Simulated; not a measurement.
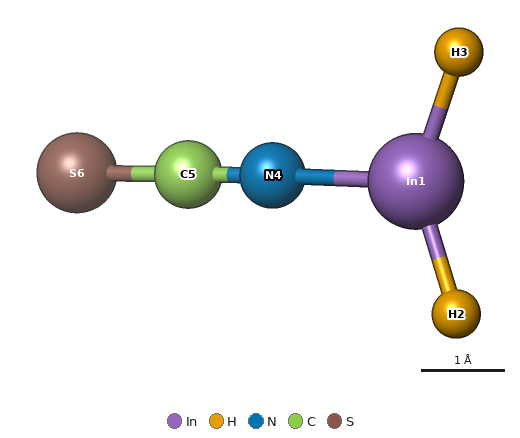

Fig. 1: The input geometry (ball-and-stick view, seen at a tilt; atoms are numbered from 1 in the order of the input). Sticks mark near contacts. Bond lengths as drawn: C–N 1.20 Å, C–S 1.59 Å, H–In 1.70 Å and In–N 2.07 Å.

**Run report: CH$_{2}$InNS, single-point calculation**

System: CH$_{2}$InNS (InH2(NCS)).
Method: RKS PBE0-D4/def2-TZVP.

The geometry comes from this level: r2SCAN-D4/def2-SVP.

**Output**
```
Functional definition: PBE0
  name "PBE0"
  cite "Adamo & Barone, J. Chem. Phys. 110, 6158 (1999) doi:10.1063/1.478522"
  cite "Perdew, Burke & Ernzerhof, Phys. Rev. Lett. 77, 3865 (1996) doi:10.1103/PhysRevLett.77.3865"
  parent pbe
  parameter a = 0.25
  parameter kappa = 0.804
  parameter beta = 0.06672455060314922
  exchange = (1 - a)*pbe_x(kappa = kappa, mu = beta*pi^2/3) + a*exact_x
  correlation = pbe_c(beta = beta)
these checks for a lower state are left out or cut short: starts
1175 factors; their error is unknown
mean field evaluation 1: about -18560.6685 eV, gradient 1.2e2 eV
mean field evaluation 2: about -18562.9587 eV, gradient 2.7e0 eV
mean field evaluation 4: about -18563.0589 eV, gradient 2.7e-1 eV
mean field evaluation 8: about -18563.0590 eV, gradient 7.6e-6 eV
mean field -18563.05895497 eV, -682.1798341020 hartree, gradient 7.6e-6 eV, S^2 0.000000; 0 other end points of the search recorded, 0 dependent functions left out
reference -18563.05899208 eV, -682.1798354655 hartree; 26, 26 occupied and 135, 135 virtual orbitals, 1175 factors
Total energy: -18563.17588801 eV, -682.1841313117 hartree
Checks for a lower state left out: starts
```

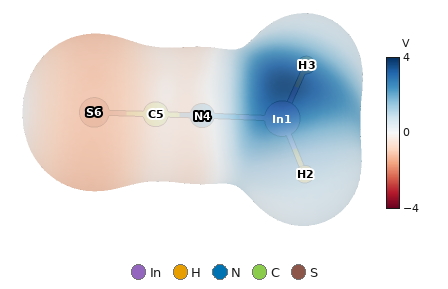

Fig. 2: The molecular electrostatic potential painted on the density surface at 0.002 e/bohr³, seen at a tilt; red is negative and blue positive.

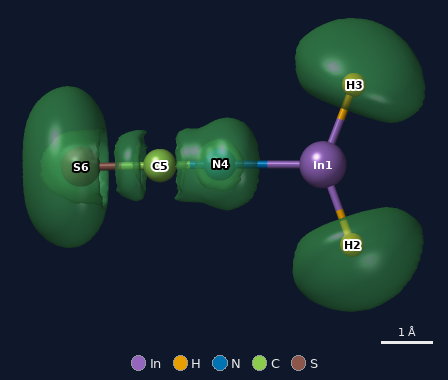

Fig. 3: Isosurface of the ELF at 0.75 (green), seen face on. Core shells and regions of very low density are left out. Values along some short contacts: C–N (1.20 Å): the ELF peaks at about 0.85 between the atoms; a multiple bond by its length, whose ELF region spreads away from the axis. C–S (1.59 Å): the ELF peaks at about 0.90 between the atoms, which marks a shared electron pair.

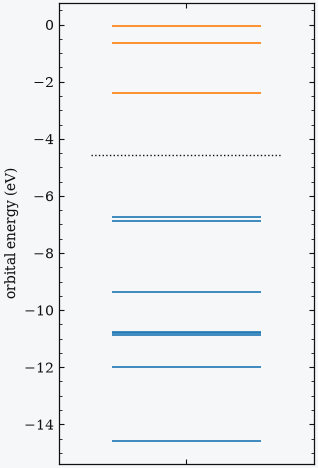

Fig. 4: Orbital energies near the frontier; the dotted line parts filled from empty levels, and levels within 0.02 eV of each other stand side by side. Highest filled −6.74 eV, lowest empty −2.38 eV, 4.36 eV apart.

The run was set up as follows.

**The input**
```yaml
crystal:
  periodic: [false, false, false]
  atoms:
    - {symbol: In, position_ang: [0.743868, 1.301006, 0.005077]}
    - {symbol: H, position_ang: [2.422962, 1.015118, 0.052687]}
    - {symbol: H, position_ang: [-0.328832, 2.624114, -0.031504]}
    - {symbol: N, position_ang: [-0.301032, -0.484781, -0.020397]}
    - {symbol: C, position_ang: [-0.881773, -1.534441, -0.008945]}
    - {symbol: S, position_ang: [-1.655191, -2.921006, 0.003083]}
basis:
  gaussian: {orbitals: def2-TZVP, initial_orbitals: start.molden}
hamiltonian: {xc: pbe0, dispersion: d4}
scf: {omitted_lower_state_checks: [starts]}
output: {orbitals: {seedname: orbitals}}
```

Run as:
```bash
dft run in.yaml --threads 4 --pin off --events-out ev --progress --plain --max-ram 3916MiB
```

**Results in brief**

```tsv
quantity	value
outcome	converged
total energy	−18563.1759 eV
mean-field energy	−18563.0590 eV
dispersion energy	−0.1169 eV
SCF solution under orbital rotations	stable
HOMO	−6.74 eV
LUMO	−2.38 eV
hardware	4 threads of Arm Neoverse V2, 23 GiB of memory available, shared host
wall time	1.6 s (CPU time 6 s)
peak memory	0.33 GiB
```
